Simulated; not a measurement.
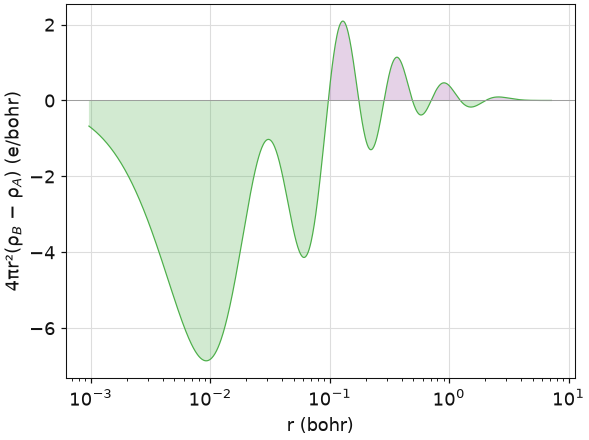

Te³⁺ (Z = 52, 49 electrons) in [Kr] 4d10 5s2 5p1 was computed at two levels of relativity: the Dirac run; the non-relativistic run. Computed with the in-house radial solver. Models: Dirac Kohn-Sham, PBE, spin-unpolarised, spherical densities, point nucleus and non-relativistic Kohn-Sham, PBE, spin-unpolarised, spherical densities, point nucleus.

The plot shows the radial density of run B less that of run A; on the logarithmic r axis, areas aren't charges.

Which run is A and which is B? Where does the charge move?

Answer. A is the Dirac run; B is the non-relativistic run. B holds 0.51 electrons more than A where the difference is positive (most at r = 0.13 bohr) and 0.51 electrons fewer where it is negative (most at r = 0.0093 bohr), with no net change. Relativity draws the inner s and p1/2 density in, so the more relativistic run gains charge close to the nucleus.

Of two timed runs behind this, the shorter took 0.11 s of wall time and the longer 0.16 s, on one thread (processor not recorded).
